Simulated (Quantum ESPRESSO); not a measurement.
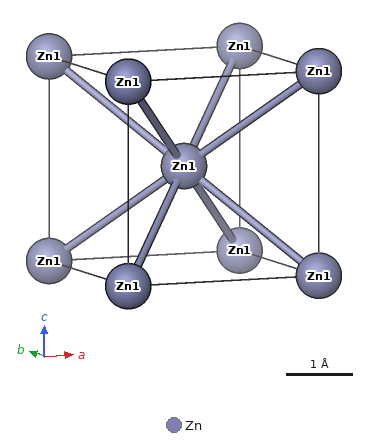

**Figure 1.** The structure as given in the input (ball-and-stick view of the cell 2 times as large as that of the calculation, set on its symmetry axes, seen slightly off an axis; atoms are numbered from 1 in the order of the input). An atom can appear more than once, as a periodic image. Near neighbours in the periodic cell (some may lie outside the picture): Zn has 8 Zn at 2.72 Å.

## Band-structure run of Zn (part 1 of 2)

Zn (1 atom in the cell), computed with Kohn-Sham DFT of a periodic cell, PBEsol, GBRV 1.5 PBEsol, no spin polarisation (Quantum ESPRESSO 7.5).

The structure derives from a Materials Project entry.

**Input file**
```
&CONTROL
  calculation = 'scf'
  prefix = 'pwscf'
  outdir = './tmp'
  pseudo_dir = './pseudo'
  tprnfor = .true.
  tstress = .true.
  disk_io = 'low'
/
&SYSTEM
  ibrav = 0
  nat = 1
  ntyp = 1
  ecutwfc = 56
  ecutrho = 448
  nbnd = 16
  occupations = 'smearing'
  smearing = 'fd'
  degauss = 0.00367493
/
&ELECTRONS
  conv_thr = 2d-10
  electron_maxstep = 120
  mixing_beta = 0.5
/
ATOMIC_SPECIES
Zn    65.3800 zn_pbesol_v1.uspp.F.UPF
CELL_PARAMETERS angstrom
  -1.5690370000    1.5690370000    1.5690370000
   1.5690370000   -1.5690370000    1.5690370000
   1.5690370000    1.5690370000   -1.5690370000
ATOMIC_POSITIONS crystal
Zn     0.0000000000    0.0000000000    0.0000000000
K_POINTS automatic
12 12 12 0 0 0
```

**File bands.in**
```
&CONTROL
  calculation = 'bands'
  prefix = 'pwscf'
  outdir = './tmp'
  pseudo_dir = './pseudo'
  disk_io = 'low'
  verbosity = 'high'
/
&SYSTEM
  ibrav = 0
  nat = 1
  ntyp = 1
  ecutwfc = 56
  ecutrho = 448
  nbnd = 16
  occupations = 'smearing'
  smearing = 'fd'
  degauss = 0.00367493
/
&ELECTRONS
  conv_thr = 1d-08
  electron_maxstep = 120
  mixing_beta = 0.5
  diago_full_acc = .true.
  startingwfc = 'random'
/
ATOMIC_SPECIES
Zn    65.3800 zn_pbesol_v1.uspp.F.UPF
CELL_PARAMETERS angstrom
  -1.5690370000    1.5690370000    1.5690370000
   1.5690370000   -1.5690370000    1.5690370000
   1.5690370000    1.5690370000   -1.5690370000
ATOMIC_POSITIONS crystal
Zn     0.0000000000    0.0000000000    0.0000000000
K_POINTS crystal
60
 0.0000000000  0.0000000000  0.0000000000 1
 0.0416666667 -0.0416666667  0.0416666667 1
 0.0833333333 -0.0833333333  0.0833333333 1
 0.1250000000 -0.1250000000  0.1250000000 1
 0.1666666667 -0.1666666667  0.1666666667 1
 0.2083333333 -0.2083333333  0.2083333333 1
 0.2500000000 -0.2500000000  0.2500000000 1
 0.2916666667 -0.2916666667  0.2916666667 1
 0.3333333333 -0.3333333333  0.3333333333 1
 0.3750000000 -0.3750000000  0.3750000000 1
 0.4166666667 -0.4166666667  0.4166666667 1
 0.4583333333 -0.4583333333  0.4583333333 1
 0.5000000000 -0.5000000000  0.5000000000 1
 0.4375000000 -0.4375000000  0.5000000000 1
 0.3750000000 -0.3750000000  0.5000000000 1
 0.3125000000 -0.3125000000  0.5000000000 1
 0.2500000000 -0.2500000000  0.5000000000 1
 0.1875000000 -0.1875000000  0.5000000000 1
 0.1250000000 -0.1250000000  0.5000000000 1
 0.0625000000 -0.0625000000  0.5000000000 1
 0.0000000000  0.0000000000  0.5000000000 1
 0.0000000000  0.0000000000  0.4444444444 1
 0.0000000000  0.0000000000  0.3888888889 1
 0.0000000000  0.0000000000  0.3333333333 1
 0.0000000000  0.0000000000  0.2777777778 1
 0.0000000000  0.0000000000  0.2222222222 1
 0.0000000000  0.0000000000  0.1666666667 1
 0.0000000000  0.0000000000  0.1111111111 1
 0.0000000000  0.0000000000  0.0555555556 1
 0.0000000000  0.0000000000  0.0000000000 1
 0.0227272727  0.0227272727  0.0227272727 1
 0.0454545455  0.0454545455  0.0454545455 1
 0.0681818182  0.0681818182  0.0681818182 1
 0.0909090909  0.0909090909  0.0909090909 1
 0.1136363636  0.1136363636  0.1136363636 1
 0.1363636364  0.1363636364  0.1363636364 1
 0.1590909091  0.1590909091  0.1590909091 1
 0.1818181818  0.1818181818  0.1818181818 1
 0.2045454545  0.2045454545  0.2045454545 1
 0.2272727273  0.2272727273  0.2272727273 1
 0.2500000000  0.2500000000  0.2500000000 1
 0.2708333333  0.1875000000  0.2708333333 1
 0.2916666667  0.1250000000  0.2916666667 1
 0.3125000000  0.0625000000  0.3125000000 1
 0.3333333333  0.0000000000  0.3333333333 1
 0.3541666667 -0.0625000000  0.3541666667 1
 0.3750000000 -0.1250000000  0.3750000000 1
 0.3958333333 -0.1875000000  0.3958333333 1
 0.4166666667 -0.2500000000  0.4166666667 1
 0.4375000000 -0.3125000000  0.4375000000 1
 0.4583333333 -0.3750000000  0.4583333333 1
 0.4791666667 -0.4375000000  0.4791666667 1
 0.5000000000 -0.5000000000  0.5000000000 1
 0.2500000000  0.2500000000  0.2500000000 1
 0.2083333333  0.2083333333  0.2916666667 1
 0.1666666667  0.1666666667  0.3333333333 1
 0.1250000000  0.1250000000  0.3750000000 1
 0.0833333333  0.0833333333  0.4166666667 1
 0.0416666667  0.0416666667  0.4583333333 1
 0.0000000000  0.0000000000  0.5000000000 1
```

Hardware: 2 threads of Arm Neoverse V1, 24 GiB of memory available, shared host.

Run as:
```bash
OMP_NUM_THREADS=1 mpirun -n 2 pw.x -nk 2 -in pw.in > pw.out
OMP_NUM_THREADS=1 mpirun -n 2 pw.x -nk 2 -in bands.in > bands.out
```

**The program's output**
```
This program is part of the open-source Quantum ESPRESSO suite
     for quantum simulation of materials; please cite
         "P. Giannozzi et al., J. Phys.:Condens. Matter 21 395502 (2009);
         "P. Giannozzi et al., J. Phys.:Condens. Matter 29 465901 (2017);
         "P. Giannozzi et al., J. Chem. Phys. 152 154105 (2020);
          URL
     in publications or presentations arising from this work. More details at

     Message from routine setup:
     using ibrav=0 with symmetry is DISCOURAGED, use correct ibrav instead

     K-points division:     npool     =       2
     Subspace diagonalization in iterative solution of the eigenvalue problem:
     a serial algorithm will be used

     G-vector sticks info
     --------------------
     sticks:   dense  smooth     PW     G-vecs:    dense   smooth      PW
     Sum         887     449    173                16727     5895    1433

     Using Slab Decomposition

     bravais-lattice index     =            0
     lattice parameter (alat)  =       5.1356  a.u.
     unit-cell volume          =     104.2692 (a.u.)^3
     number of atoms/cell      =            1
     number of atomic types    =            1
     number of electrons       =        20.00
     number of Kohn-Sham states=           16
     kinetic-energy cutoff     =      56.0000  Ry
     charge density cutoff     =     448.0000  Ry
     scf convergence threshold =      2.0E-10
     mixing beta               =       0.5000
     number of iterations used =            8  plain     mixing
     Exchange-correlation= SLA  PW   PSX  PSC
                           (   1   4  10   8   0   0   0)

     celldm(1)=   5.135618  celldm(2)=   0.000000  celldm(3)=   0.000000
     celldm(4)=   0.000000  celldm(5)=   0.000000  celldm(6)=   0.000000

     crystal axes: (cart. coord. in units of alat)
               a(1) = (  -0.577350   0.577350   0.577350 )
               a(2) = (   0.577350  -0.577350   0.577350 )
               a(3) = (   0.577350   0.577350  -0.577350 )

     reciprocal axes: (cart. coord. in units 2 pi/alat)
               b(1) = ( -0.000000  0.866025  0.866025 )
               b(2) = (  0.866025 -0.000000  0.866025 )
               b(3) = (  0.866025  0.866025  0.000000 )

     PseudoPot. # 1 for Zn read from file:
     zn_pbesol_v1.uspp.F.UPF
     Pseudo is Ultrasoft, Zval = 20.0
     Generated by new atomic code, or converted to UPF format
     Using radial grid of  943 points,  6 beta functions with:
                l(1) =   0
                l(2) =   0
                l(3) =   1
                l(4) =   1
                l(5) =   2
                l(6) =   2
     Q(r) pseudized with  8 coefficients,  rinner =    1.100   1.100   1.100
                                                       1.100   1.100

     atomic species   valence    mass     pseudopotential
     Zn               20.00    65.38000     Zn( 1.00)

     48 Sym. Ops., with inversion, found

   Cartesian axes

     site n.     atom                  positions (alat units)
         1        Zn     tau(   1) = (   0.0000000   0.0000000   0.0000000  )

     number of k points=    72  Fermi-Dirac smearing, width (Ry)=  0.0037
                       cart. coord. in units 2pi/alat
        k(    1) = (   0.0000000   0.0000000   0.0000000), wk =   0.0011574
        k(    2) = (   0.0721688   0.0721688   0.0000000), wk =   0.0138889
        k(    3) = (   0.1443376   0.1443376   0.0000000), wk =   0.0138889
        k(    4) = (   0.2165064   0.2165064   0.0000000), wk =   0.0138889
        k(    5) = (   0.2886751   0.2886751   0.0000000), wk =   0.0138889
        k(    6) = (   0.3608439   0.3608439   0.0000000), wk =   0.0138889
        k(    7) = (  -0.4330127  -0.4330127   0.0000000), wk =   0.0069444
        k(    8) = (   0.1443376   0.0721688   0.0721688), wk =   0.0277778
        k(    9) = (   0.2165064   0.1443376   0.0721688), wk =   0.0555556
        k(   10) = (   0.2886751   0.2165064   0.0721688), wk =   0.0555556
        k(   11) = (   0.3608439   0.2886751   0.0721688), wk =   0.0555556
        k(   12) = (   0.4330127   0.3608439   0.0721688), wk =   0.0555556
        k(   13) = (   0.2886751   0.1443376   0.1443376), wk =   0.0277778
        k(   14) = (   0.3608439   0.2165064   0.1443376), wk =   0.0555556
        k(   15) = (   0.4330127   0.2886751   0.1443376), wk =   0.0555556
        k(   16) = (   0.5051815   0.3608439   0.1443376), wk =   0.0277778
        k(   17) = (   0.4330127   0.2165064   0.2165064), wk =   0.0277778
        k(   18) = (   0.5051815   0.2886751   0.2165064), wk =   0.0555556
        k(   19) = (   0.5773503   0.2886751   0.2886751), wk =   0.0092593
        k(   20) = (   0.1443376   0.1443376   0.1443376), wk =   0.0092593
        k(   21) = (   0.2165064   0.2165064   0.1443376), wk =   0.0277778
        k(   22) = (   0.2886751   0.2886751   0.1443376), wk =   0.0277778
        k(   23) = (   0.3608439   0.3608439   0.1443376), wk =   0.0277778
        k(   24) = (   0.4330127   0.4330127   0.1443376), wk =   0.0138889
        k(   25) = (  -0.0000000  -0.0000000   0.1443376), wk =   0.0069444
        k(   26) = (   0.2886751   0.2165064   0.2165064), wk =   0.0277778
        k(   27) = (   0.3608439   0.2886751   0.2165064), wk =   0.0555556
        k(   28) = (   0.4330127   0.3608439   0.2165064), wk =   0.0555556
        k(   29) = (   0.0000000  -0.0721688   0.2165064), wk =   0.0277778
        k(   30) = (   0.4330127   0.2886751   0.2886751), wk =   0.0277778
        k(   31) = (   0.5051815   0.3608439   0.2886751), wk =   0.0277778
        k(   32) = (   0.0000000  -0.1443376   0.2886751), wk =   0.0277778
        k(   33) = (   0.0721688  -0.0721688   0.2886751), wk =   0.0277778
        k(   34) = (  -0.0000000  -0.2165064   0.3608439), wk =   0.0277778
        k(   35) = (   0.0721688  -0.1443376   0.3608439), wk =   0.0555556
        k(   36) = (   0.0000000  -0.2886751   0.4330127), wk =   0.0277778
        k(   37) = (   0.0721688  -0.2165064   0.4330127), wk =   0.0555556
        k(   38) = (   0.1443376  -0.1443376   0.4330127), wk =   0.0277778
        k(   39) = (  -0.8660254  -0.3608439  -0.3608439), wk =   0.0138889
        k(   40) = (  -0.7938566  -0.2886751  -0.3608439), wk =   0.0555556
        k(   41) = (  -0.7216878  -0.2165064  -0.3608439), wk =   0.0555556
        k(   42) = (  -0.7216878  -0.2886751  -0.2886751), wk =   0.0277778
        k(   43) = (  -0.6495191  -0.2165064  -0.2886751), wk =   0.0277778
        k(   44) = (   0.2886751   0.2886751   0.2886751), wk =   0.0092593
        k(   45) = (   0.3608439   0.3608439   0.2886751), wk =   0.0277778
        k(   46) = (   0.4330127   0.4330127   0.2886751), wk =   0.0138889
        k(   47) = (   0.0000000   0.0000000   0.2886751), wk =   0.0069444
        k(   48) = (   0.4330127   0.3608439   0.3608439), wk =   0.0277778
        k(   49) = (   0.0000000  -0.0721688   0.3608439), wk =   0.0277778
        k(   50) = (  -0.0000000  -0.1443376   0.4330127), wk =   0.0277778
        k(   51) = (   0.0721688  -0.0721688   0.4330127), wk =   0.0277778
        k(   52) = (   0.0000000  -0.2165064   0.5051815), wk =   0.0277778
        k(   53) = (   0.0721688  -0.1443376   0.5051815), wk =   0.0555556
        k(   54) = (  -0.8660254  -0.2886751  -0.2886751), wk =   0.0138889
        k(   55) = (  -0.7938566  -0.2165064  -0.2886751), wk =   0.0555556
        k(   56) = (  -0.7216878  -0.1443376  -0.2886751), wk =   0.0277778
        k(   57) = (  -0.7216878  -0.2165064  -0.2165064), wk =   0.0277778
        k(   58) = (   0.4330127   0.4330127   0.4330127), wk =   0.0023148
        k(   59) = (   0.0000000   0.0000000   0.4330127), wk =   0.0069444
        k(   60) = (  -0.0000000  -0.0721688   0.5051815), wk =   0.0277778
        k(   61) = (   0.0000000  -0.1443376   0.5773503), wk =   0.0277778
        k(   62) = (   0.0721688  -0.0721688   0.5773503), wk =   0.0277778
        k(   63) = (  -0.8660254  -0.2165064  -0.2165064), wk =   0.0138889
        k(   64) = (  -0.7938566  -0.1443376  -0.2165064), wk =   0.0555556
        k(   65) = (  -0.7216878  -0.1443376  -0.1443376), wk =   0.0092593
        k(   66) = (  -0.0000000  -0.0000000   0.5773503), wk =   0.0069444
        k(   67) = (   0.0000000  -0.0721688   0.6495191), wk =   0.0277778
        k(   68) = (  -0.8660254  -0.1443376  -0.1443376), wk =   0.0138889
        k(   69) = (  -0.7938566  -0.0721688  -0.1443376), wk =   0.0277778
        k(   70) = (   0.0000000   0.0000000   0.7216878), wk =   0.0069444
        k(   71) = (  -0.8660254  -0.0721688  -0.0721688), wk =   0.0138889
        k(   72) = (  -0.8660254  -0.8660254  -0.8660254), wk =   0.0011574

     Dense  grid:    16727 G-vectors     FFT dimensions: (  36,  36,  36)

     Smooth grid:     5895 G-vectors     FFT dimensions: (  25,  25,  25)

     Initial potential from superposition of free atoms

     starting charge      19.9999, renormalised to      20.0000
     Starting wfcs are   13 randomized atomic wfcs +    3 random wfcs

     Self-consistent Calculation

     iteration #  1     ecut=    56.00 Ry     beta= 0.50
     Davidson diagonalization with overlap
     ethr =  1.00E-02,  avg # of iterations =  3.7

     Threshold (ethr) on eigenvalues was too large:
     Diagonalizing with lowered threshold

     Davidson diagonalization with overlap
     ethr =  1.65E-04,  avg # of iterations =  1.7

     total energy              =    -461.22257208 Ry
     estimated scf accuracy    <       0.03253750 Ry

     iteration #  2     ecut=    56.00 Ry     beta= 0.50
     Davidson diagonalization with overlap
     ethr =  1.63E-04,  avg # of iterations =  2.0

     total energy              =    -461.23131883 Ry
     estimated scf accuracy    <       0.01689961 Ry

     iteration #  3     ecut=    56.00 Ry     beta= 0.50
     Davidson diagonalization with overlap
     ethr =  8.45E-05,  avg # of iterations =  2.0

     total energy              =    -461.23412012 Ry
     estimated scf accuracy    <       0.00053047 Ry

     iteration #  4     ecut=    56.00 Ry     beta= 0.50
     Davidson diagonalization with overlap
     ethr =  2.65E-06,  avg # of iterations =  2.6

     total energy              =    -461.23413742 Ry
     estimated scf accuracy    <       0.00001626 Ry

     iteration #  5     ecut=    56.00 Ry     beta= 0.50
     Davidson diagonalization with overlap
     ethr =  8.13E-08,  avg # of iterations =  2.1

     total energy              =    -461.23414316 Ry
     estimated scf accuracy    <       0.00000733 Ry

     iteration #  6     ecut=    56.00 Ry     beta= 0.50
     Davidson diagonalization with overlap
     ethr =  3.67E-08,  avg # of iterations =  2.0

     total energy              =    -461.23414455 Ry
     estimated scf accuracy    <          9.5E-10 Ry

     iteration #  7     ecut=    56.00 Ry     beta= 0.50
     Davidson diagonalization with overlap
     ethr =  4.75E-12,  avg # of iterations =  2.9

     total energy              =    -461.23414456 Ry
     estimated scf accuracy    <          1.6E-09 Ry

     iteration #  8     ecut=    56.00 Ry     beta= 0.50
     Davidson diagonalization with overlap
     ethr =  4.75E-12,  avg # of iterations =  2.0

     End of self-consistent calculation

          k = 0.0000 0.0000 0.0000 (   683 PWs)   bands (ev):

  -113.0681 -67.3708 -67.3708 -67.3708   2.8087   5.4646   5.4646   5.4646
     5.9636   5.9636  32.1373  32.1373  32.1373  33.5677  33.5677  35.0771

          k = 0.0722 0.0722 0.0000 (   724 PWs)   bands (ev):

  -113.0679 -67.3723 -67.3714 -67.3708   3.0273   5.4441   5.4694   5.5157
     5.9448   5.9649  29.2971  30.6860  31.1576  32.2746  32.3736  33.3952

          k = 0.1443 0.1443 0.0000 (   724 PWs)   bands (ev):

  -113.0676 -67.3762 -67.3729 -67.3708   3.6559   5.3885   5.4968   5.6587
     5.9086   5.9689  25.1249  28.6492  29.3848  30.8229  31.4490  34.0381

          k = 0.2165 0.2165 0.0000 (   734 PWs)   bands (ev):

  -113.0670 -67.3815 -67.3750 -67.3706   4.4846   5.3129   5.7317   5.8619
     5.8945   5.9761  21.1701  26.8797  27.8344  29.7059  30.6907  35.2354

          k = 0.2887 0.2887 0.0000 (   746 PWs)   bands (ev):

  -113.0665 -67.3868 -67.3771 -67.3705   4.8267   5.2379   5.9065   5.9850
     6.0754   6.8689  17.5519  25.5223  26.6764  28.9268  30.1657  36.8837

          k = 0.3608 0.3608 0.0000 (   748 PWs)   bands (ev):

  -113.0661 -67.3906 -67.3786 -67.3705   4.8310   5.1833   5.9281   5.9927
     6.2390   8.7587  14.3414  24.6648  25.9640  28.4688  29.8669  38.9038

          k =-0.4330-0.4330 0.0000 (   746 PWs)   bands (ev):

  -113.0660 -67.3920 -67.3791 -67.3704   4.8147   5.1634   5.9376   5.9958
     6.3006  10.5007  12.1716  24.3708  25.7236  28.3178  29.7709  40.4437

          k = 0.1443 0.0722 0.0722 (   725 PWs)   bands (ev):

  -113.0677 -67.3750 -67.3720 -67.3712   3.4530   5.4244   5.4491   5.6286
     5.9126   5.9725  27.2030  27.4174  29.4266  32.2515  32.5214  33.8450

          k = 0.2165 0.1443 0.0722 (   728 PWs)   bands (ev):
```

Timing: the PBEsol band structure behind this needed 10 s of wall time on 2 MPI ranks of Arm Neoverse V1. The machine was shared with other jobs, which can slow a run.
